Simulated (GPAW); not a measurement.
# Energy loss in SnSe₂ at growing momentum

SnSe₂, trigonal, space group P3̄m1 (No. 164), a = 3.811 Å and c = 6.136 Å. GPAW computed the loss function with PBE in the random-phase approximation, with local fields, on 9 × 9 × 5 k-points and with Lorentzian lines of 0.30 eV full width. Each curve belongs to one momentum that the fast electron hands over, and is widened by a Gaussian of 0.8 eV, much as a spectrometer would do.

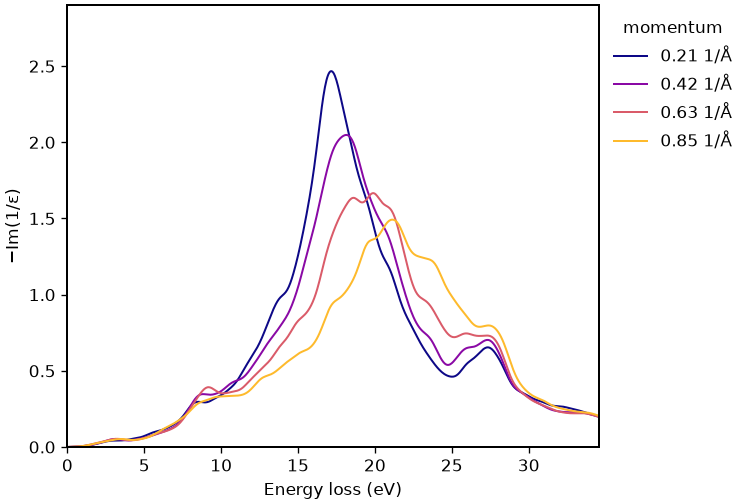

| momentum (1/Å) | highest point (eV) | its height |
| --- | --- | --- |
| 0.21 | 17.2 | 2.47 |
| 0.42 | 18.2 | 2.05 |
| 0.63 | 19.9 | 1.67 |
| 0.85 | 21.2 | 1.49 |

The highest point moves up with momentum, from 17.2 to 21.2 eV. Such a step can come from weight that passes from one maximum to another, rather than from one excitation that shifts. All momenta lie at a right angle to the main axis.

Small ripples in the curves can come from the mesh.

Wall times in the study that this comes from, which may hold more runs than are used here (GPAW, PBE, SnSe2, 3 atoms, cutoff 500 eV), all on 1 thread of Arm Neoverse V2, shared host:

| run | k-mesh | local-field cutoff | wall time |
| --- | --- | --- | --- |
| SCF | 9×9×4 | – | 15 s |
| states at fixed density | 9×9×5 | – | 2.8 min |
| loss spectrum | 9×9×5 | 50 eV | 90 s |

Each time is that of one step. Some steps read the files of earlier runs, which need not all be listed here.
